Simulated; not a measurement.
**Run report: CaMnO₃, single-point calculation**

The run: single-point calculation of CaMnO₃ (5 atoms in the cell). Method and program: DFT PBE, scalar-relativistic, plane waves, PAW, spin-polarised.

The structure derives from a Materials Project entry. It belongs to a series of runs on one base structure; here: small parallel starting moments. Figures and captions count atoms from 1; the log counts them from 0 in places.

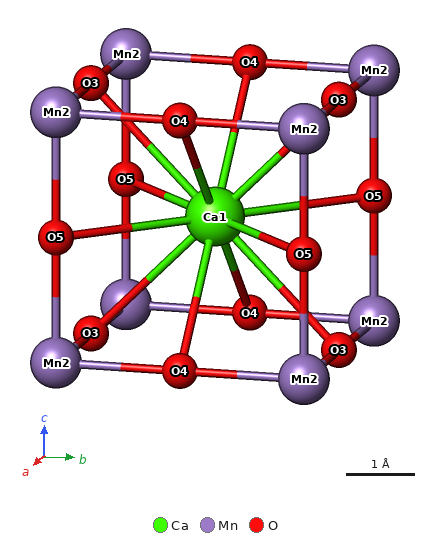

Figure 1. The input geometry (ball-and-stick view of the cell of the calculation, seen slightly off an axis; atoms are numbered from 1 in the order of the input). An atom can appear more than once, as a periodic image.

Input:
```yaml
crystal:
  lattice:
    - [3.801716, 0.0, 0.0]
    - [0.0, 3.801716, 0.0]
    - [0.0, 0.0, 3.801716]
  atoms:
    - { symbol: Ca, position: [0.5, 0.5, 0.5] }
    - { symbol: Mn, position: [0.0, 0.0, 0.0], spin: 0.5 }
    - { symbol: O, position: [0.5, 0.0, 0.0] }
    - { symbol: O, position: [0.0, 0.5, 0.0] }
    - { symbol: O, position: [0.0, 0.0, 0.5] }
basis:
  ecutwfc: 420
kpoints:
  mp_grid: { grid: [10, 10, 10] }
hamiltonian:
  xc: pbe
scf:
  occupations: { method: gaussian, width: 0.1 }
  lower_state_search: "off"
output:
  forces: true
  stress: true
  eigenvalues: true
  populations: true
magnetization:
  spin_polarized: true
```

Launch command:
```bash
dft run input.yaml --threads 1 --pin off --max-ram 2560MiB --backend cpu --events-out ev --progress --plain --runs-dir out
```

Output:
```
Engine: dft, x86_64-unknown-linux-gnu
Pseudopotentials: kind: paw
Pseudopotential: Ca, paw, valence charge 10, recommended cutoff 420 eV (normal), Ca.paw
Pseudopotential: Mn, paw, valence charge 15, recommended cutoff 420 eV (normal), Mn.paw
Pseudopotential: O, paw, valence charge 6, recommended cutoff 420 eV (normal), O.paw
Functional definition: PBE
  parameter kappa = 0.804
  parameter beta = 0.06672455060314922
  exchange = pbe_x(kappa = kappa, mu = beta*pi^2/3)
  correlation = pbe_c(beta = beta)
Crystal: 5 atoms, lattice volume = 54.946 Å³
Basis set: ecut = 420 eV, 1045 PW (Γ), exchange–correlation on 54×54×54 points (8 copies of the dense FFT grid, shifted against one another)
Bands: 27, of which v1, the nominal top of the filled ones, is band 22 counted from 1 (21 counted from 0)
Symmetry: 48 space group operations
Space group: Pm-3m (ITA 221), of the structure as read, at distance tolerance 3.8e-5 Å
Magnetic group: BNS 221.92 (UNI 1594), of the structure as read, at distance tolerance 3.8e-5 Å
k-points: 56 of 1000
Non-local potential: Ca, projectors of the file, l = 0: 3, l = 1: 2, l = 2: 2
Non-local potential: Mn, projectors of the file, l = 0: 3, l = 1: 2, l = 2: 3, l = 3: 1
Non-local potential: O, projectors of the file, l = 0: 2, l = 1: 2, l = 2: 1
PAW form: soft (Blöchl's): semilocal exchange-correlation on the pseudo side does not see the compensation charge
PAW one-centre angular grid: Ca, 110 points (default); XC on 64 Gauss nodes
PAW one-centre angular grid: Mn, 590 points (default); XC on 64 Gauss nodes
PAW one-centre angular grid: O, 110 points (default); XC on 64 Gauss nodes
Initial density: superposition of atomic densities (chi_scale 0.1, normalization cell, long waves kept (reshape's long-wave potential 0.00 eV rms))
Starting moments: Σ|m| = 0.5 μB on 1 of 5 sites
Initial wavefunctions: pseudopotential atomic-orbital guess
Functional: x = pbe(κ = 0.804, μ = 0.2195149727645171), c = pbe(β = 0.06672455060314922)
SCF iter   1: F=—  HF=-7422.581710 eV  |F-HF|=—  |Δ(HF+E_count)|=         —  Δρ=1.22e-1 (↑1.22e-1 ↓1.00e-1)  dr2=2.60e1  dr2_m=1.38e-1  M=0.936 μB ∫|m|=0.946 μB  β_m=1.00  ethr=3.10e-3  ⟨swp⟩=6.3  Hψ=13337  notcnv=0
preconditioner: auto → Kerker (q_TF=auto, 2.619 Å⁻¹)  [metal: Δε(μ)=0.004 eV  Ē_g=11.554 eV  σ=0.100 eV  W_gap=0.02  n_scr=18 (ndim 8)  ℏωp=28.8 eV  f_vac=0.000  D(μ)=9.02/eV (n_scr^D=146)]
spin=Collinear: Kerker preconditioning applied to the charge; magnetization (m = ρ↑ − ρ↓) channel mixes plain (no charge-response kernel on spin).
SCF iter   2: F=—  HF=-7421.825205 eV  |F-HF|=—  |Δ(HF+E_count)|=   7.57e-1  Δρ=8.55e-2 (↑4.97e-2 ↓8.55e-2)  dr2=7.58e0  dr2_m=3.39e-1  M=1.366 μB ∫|m|=1.376 μB  β_m=1.00  ethr=3.10e-3  ⟨swp⟩=3.2  Hψ=7607  notcnv=0  defer=3
SCF iter   3: F=—  HF=-7420.948655 eV  |F-HF|=—  |Δ(HF+E_count)|=   8.77e-1  Δρ=4.71e-2 (↑2.34e-2 ↓4.71e-2)  dr2=1.49e0  dr2_m=2.75e-1  M=1.882 μB ∫|m|=1.897 μB  β_m=1.00  ethr=3.10e-3  ⟨swp⟩=3.0  Hψ=6997  notcnv=0  defer=50
SCF iter   4: F=—  HF=-7421.501954 eV  |F-HF|=—  |Δ(HF+E_count)|=   5.53e-1  Δρ=7.27e-2 (↑7.27e-2 ↓4.71e-2)  dr2=6.56e0  dr2_m=2.10e-1  M=2.471 μB ∫|m|=2.485 μB  β_m=1.00  ethr=3.10e-3  ⟨swp⟩=3.0  Hψ=7208  notcnv=0  defer=76
SCF iter   5: F=—  HF=-7421.075735 eV  |F-HF|=—  |Δ(HF+E_count)|=   4.26e-1  Δρ=3.03e-2 (↑1.38e-2 ↓3.03e-2)  dr2=2.51e-1  dr2_m=2.24e-1  M=2.581 μB ∫|m|=2.608 μB  β_m=1.00  ethr=3.10e-3  ⟨swp⟩=2.9  Hψ=6668  notcnv=0  defer=94
SCF iter   6: F=—  HF=-7421.183405 eV  |F-HF|=—  |Δ(HF+E_count)|=   1.08e-1  Δρ=2.55e-2 (↑9.00e-3 ↓2.55e-2)  dr2=2.38e-1  dr2_m=1.33e-1  M=2.907 μB ∫|m|=2.942 μB  β_m=1.00  ethr=5.83e-4  ⟨swp⟩=2.0  Hψ=4036  notcnv=0  defer=106
SCF iter   7: F=—  HF=-7421.301901 eV  |F-HF|=—  |Δ(HF+E_count)|=   1.18e-1  Δρ=1.65e-2 (↑5.15e-3 ↓1.65e-2)  dr2=2.61e-1  dr2_m=1.91e-2  M=2.992 μB ∫|m|=3.042 μB  β_m=1.00  ethr=5.53e-4  ⟨swp⟩=2.0  Hψ=3420  notcnv=0  defer=106
SCF iter   8: F=—  HF=-7421.413986 eV  |F-HF|=—  |Δ(HF+E_count)|=   1.12e-1  Δρ=8.04e-3 (↑4.13e-3 ↓8.04e-3)  dr2=8.26e-2  dr2_m=2.49e-3  M=3.000 μB ∫|m|=3.064 μB  β_m=0.30  ethr=5.53e-4  ⟨swp⟩=2.0  Hψ=3492  notcnv=0  defer=108
Mixer restart at iter 8: flushing history
spin-set hold released at iteration 8 (site moments contracting): the magnetisation degrees of freedom join the quasi-Newton model from the next iteration; the mixer history was flushed
SCF iter   9: F=—  HF=-7421.512237 eV  |F-HF|=—  |Δ(HF+E_count)|=   9.83e-2  Δρ=4.57e-3 (↑4.57e-3 ↓1.89e-3)  dr2=3.84e-3  dr2_m=4.66e-3  M=3.000 μB ∫|m|=3.075 μB  β_m=0.55  ethr=1.92e-4  ⟨swp⟩=2.2  Hψ=4425  notcnv=0  defer=108
SCF iter  10: F=—  HF=-7421.620772 eV  |F-HF|=—  |Δ(HF+E_count)|=   1.09e-1  Δρ=9.90e-3 (↑2.76e-3 ↓9.90e-3)  dr2=8.58e-2  dr2_m=6.86e-3  M=3.000 μB ∫|m|=3.091 μB  β_m=0.59  ethr=8.93e-6  ⟨swp⟩=2.1  Hψ=5820  notcnv=0  defer=108
SCF iter  11: F=—  HF=-7421.626591 eV  |F-HF|=—  |Δ(HF+E_count)|=   5.82e-3  Δρ=2.47e-3 (↑2.47e-3 ↓2.40e-3)  dr2=7.26e-4  dr2_m=2.89e-3  M=3.006 μB ∫|m|=3.120 μB  β_m=0.80  ethr=8.93e-6  ⟨swp⟩=2.0  Hψ=5894  notcnv=0  defer=107
SCF iter  12: F=—  HF=-7421.627445 eV  |F-HF|=—  |Δ(HF+E_count)|=   8.54e-4  Δρ=4.32e-4 (↑2.43e-4 ↓4.32e-4)  dr2=1.05e-4  dr2_m=2.50e-5  M=3.006 μB ∫|m|=3.132 μB  β_m=0.80  ethr=1.69e-6  ⟨swp⟩=2.1  Hψ=5137  notcnv=0  defer=107
SCF iter  13: F=—  HF=-7421.627448 eV  |F-HF|=—  |Δ(HF+E_count)|=   2.80e-6  Δρ=1.50e-4 (↑1.50e-4 ↓1.06e-4)  dr2=2.97e-5  dr2_m=5.29e-6  M=3.005 μB ∫|m|=3.132 μB  β_m=0.90  ethr=2.44e-7  ⟨swp⟩=2.2  Hψ=5237  notcnv=0  defer=107
SCF iter  14: F=—  HF=-7421.627046 eV  |F-HF|=—  |Δ(HF+E_count)|=   4.02e-4  Δρ=6.46e-5 (↑6.46e-5 ↓6.32e-5)  dr2=5.56e-6  dr2_m=6.92e-7  M=3.005 μB ∫|m|=3.133 μB  β_m=0.90  ethr=6.91e-8  ⟨swp⟩=2.1  Hψ=4501  notcnv=0  defer=107
SCF iter  15: F=—  HF=-7421.627045 eV  |F-HF|=—  |Δ(HF+E_count)|=   9.38e-7  Δρ=2.27e-5 (↑2.27e-5 ↓1.26e-5)  dr2=5.45e-7  dr2_m=7.99e-8  M=3.005 μB ∫|m|=3.134 μB  β_m=0.95  ethr=1.29e-8  ⟨swp⟩=2.1  Hψ=4786  notcnv=0  defer=107
SCF iter  16: F=-7421.627045 eV  HF=-7421.627045 eV  |F-HF|=1.48e-9  |Δ(HF+E_count)|=   2.98e-8  Δρ=2.79e-6 (↑2.34e-6 ↓2.79e-6)  dr2=2.92e-9  dr2_m=2.04e-9  M=3.005 μB ∫|m|=3.134 μB  ethr=2.33e-10  ⟨swp⟩=4.9  Hψ=12558  notcnv=0
at σ=↑ k=45 the final solves saw levels below the highest band solved there and did not take them into the band table (2 levels, the lowest at ε = 16.6646 eV); see output.eigenvalues in the input reference. By the run's occupations they would hold under 1e-12 electrons
SCF 1 converged in 16 iterations: F = -7421.627045 eV  dr2 = 2.92e-9
  greatest PAW one-centre occupation: 1.000 electrons in one spin orbital (limit 2), on the Mn atom at site 1 (counted from 0), in its partial waves of l = 0
```

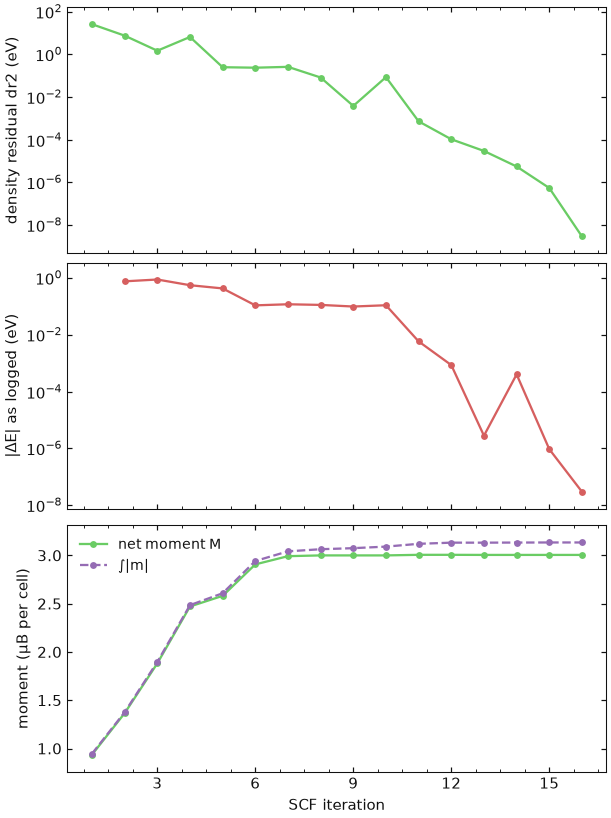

Figure 2. Convergence of the self-consistent field: density residual dr2, size of the energy change and magnetic moment against the SCF iteration. The residual falls unevenly and jumps up by a factor of two or more 2 times on the way down. The net moment goes from 0.9 to 3.0 μB per cell.

```
SCF converged after 16 iterations
Magnetization: 3.0054 μB (23.0027 up, 19.9973 down)
Absolute magnetization: 3.1477 μB (∫|ρ↑−ρ↓|, with the PAW one-centre terms)
Spin contamination: 0.0401 ħ² per cell (⟨S²⟩ above its minimum at these occupations)
Per-site moments (μB) at R_I (Å): [(0.011404422846433108, 1.1088904050449762), (2.354046652047276, 0.784103925), (0.08143116893248405, 0.784103925), (0.08143116893248394, 0.784103925), (0.08143116893248396, 0.784103925)]
Free energy (F): -7421.627045 eV
Harris-Foulkes:  -7421.627045 eV  (|F-HF|=1.48e-9)
Internal energy: -7421.622444 eV  (E = F + TS)
E sigma→0 (E₀):  -7421.624745 eV
Entropy (-TS):   -0.004601 eV (-0.920 meV/atom)
Fermi energy:    9.846297 eV
--- Per-component energies (eV) ---
  E_band       = -392.257613
  E_kinetic    = 1102.580669
  E_local      = -3826.132808  (includes V_loc(G=0)·N_el)
  E_nonlocal   = 444.235975
  E_hartree    = 1473.535435
  E_xc         = -473.042857
  E_vxc        = -600.239585  (∫ρ·V_xc dr)
  E_paw        = -2626.965166  (= ΣΔE_a)
  E_vpaw       = -459.780780  (= ΣTr[D̂ρ^β])
  E_aug_tail   = 0.007400  (compensation charges beyond the density's cutoff)
  E_ewald      = -3515.841093
  E_smearing   = -0.004601  (= −TS)
  E_closure    = 0.000000  (closes the sum)
  Σ components = -7421.627045   (vs F -7421.627045, Δ=0.00e0)
--- Forces (eV/Å), atoms counted from 1 ---
  atom   1  Ca     0.00000000     0.00000000     0.00000000
  atom   2  Mn    -0.00000000     0.00000000     0.00000000
  atom   3  O      0.00000000    -0.00000000     0.00000000
  atom   4  O      0.00000000     0.00000000     0.00000000
  atom   5  O      0.00000000     0.00000000     0.00000000
  max |Σ_I F_I| component: 7.93e-29 eV/Å
--- Stress (GPa, compression-positive) ---
       -4.679901      -0.000000      -0.000000
        0.000000      -4.679901       0.000000
       -0.000000       0.000000      -4.679901
  P = ⅓ Tr σ = -4.6799 GPa (-46.799 kbar)
--- Band table (eV; the first three rows and the last of 112) ---
  k-point 0 ↑: bands = ["-71.5787", "-40.2685", "-40.2685", "-40.2685", "-29.3268", "-10.2910", "-10.2910", "-10.2910", "-8.6824", "-7.1259", "-7.1259", "5.5320", "5.5320", "5.5320", "7.3500", "7.3500", "7.3500", "8.2957", "8.2957", "8.2957", "8.9164", "8.9164", "8.9164", "9.5676", "9.5676", "14.6231", "14.6231"]
  k-point 1 ↑: bands = ["-71.5787", "-40.2690", "-40.2685", "-40.2685", "-29.3260", "-10.3362", "-10.2894", "-10.2894", "-8.6055", "-7.1218", "-7.1207", "5.3553", "5.5341", "5.5341", "7.1388", "7.1388", "7.3534", "8.2064", "8.3449", "8.4429", "8.4429", "8.9711", "8.9711", "9.5692", "10.1850", "14.7411", "14.7694"]
  k-point 2 ↑: bands = ["-71.5787", "-40.2703", "-40.2684", "-40.2684", "-29.3238", "-10.4430", "-10.2853", "-10.2853", "-8.4048", "-7.1170", "-7.1110", "4.9186", "5.5469", "5.5469", "6.7519", "6.7519", "7.3623", "7.6635", "7.9899", "8.5713", "8.5713", "9.2001", "9.2001", "9.5723", "10.9748", "15.0683", "15.1416"]
  k-point 55 ↓: bands = ["-68.5549", "-37.3328", "-37.3328", "-37.3328", "-29.2927", "-10.3719", "-10.3719", "-10.3719", "-7.0077", "-7.0077", "-7.0077", "3.5415", "4.7319", "4.7319", "5.2464", "5.2464", "5.2464", "9.7827", "9.7827", "9.7827", "12.4995", "12.4995", "12.4995", "15.4089", "15.4089", "15.7703", "15.7703"]
--- Löwdin populations: 5 sites ---
  site symbol       q [e]    m [muB]
     0     Ca      8.3027     0.0163
     1     Mn     13.6966     2.5758
     2      O      6.8813     0.1271
     3      O      6.8813     0.1271
     4      O      6.8813     0.1271
  spilling = 0.008296 (of n_electrons = 43.000000)
```

File populations.tsv:
```
# site	symbol	l	j	q_up	q_dn
# orbitals = lowdin
# n_electrons = 43.000000
# spilling = 0.008296
0	Ca	0_3S	-	0.993909	0.993806
0	Ca	0_4S	-	0.170364	0.154484
0	Ca	1_3P	-	2.995212	2.994901
1	Mn	0_3S	-	0.999059	0.999143
1	Mn	0_4S	-	0.216204	0.208140
1	Mn	1_3P	-	2.996123	2.996916
1	Mn	2_3D	-	3.924821	1.356178
2	O	0_2S	-	0.909174	0.905040
2	O	1_2P	-	2.595020	2.472102
3	O	0_2S	-	0.909174	0.905040
3	O	1_2P	-	2.595020	2.472102
4	O	0_2S	-	0.909174	0.905040
4	O	1_2P	-	2.595020	2.472102
```

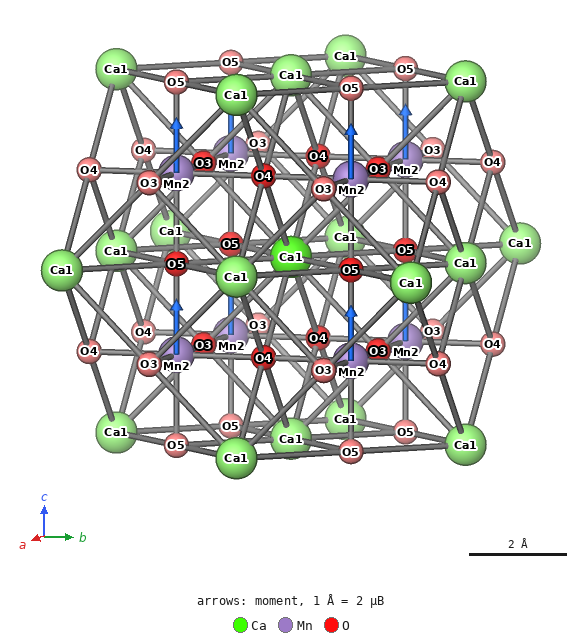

Figure 3. Magnetic moments of the sites as blue arrows (ball-and-stick view of the cell of the calculation, seen slightly off an axis; neighbours outside the cell are drawn fainter; atoms are numbered from 1 in the order of the input); small moments hardly show. The run is collinear, so the axis drawn is arbitrary. Site moments: Mn2 (2.35 μB); all 3 O atoms (0.08 μB). They are counted near the atoms and needn't add up to the moment of the cell.

Summary:

```json
{"quantity": "outcome", "value": "converged"}
{"quantity": "space group (tolerance 0.01 Å)", "value": "Pm-3m (221)"}
{"quantity": "electrons treated", "value": "43"}
{"quantity": "free energy", "value": "−7421.6270 eV"}
{"quantity": "Fermi energy", "value": "9.846 eV"}
{"quantity": "gap on the k-point mesh", "value": "none (metallic)"}
{"quantity": "net moment of the cell", "value": "3.01 μB"}
{"quantity": "integrated absolute moment", "value": "3.15 μB"}
{"quantity": "pressure", "value": "−4.68 GPa"}
{"quantity": "largest force (length of the vector)", "value": "under 0.001 eV/Å"}
{"quantity": "hardware", "value": "1 thread of AMD EPYC (Zen 3), 24 GiB of memory available, shared host"}
{"quantity": "wall time", "value": "14 s"}
{"quantity": "peak memory", "value": "0.47 GiB"}
```
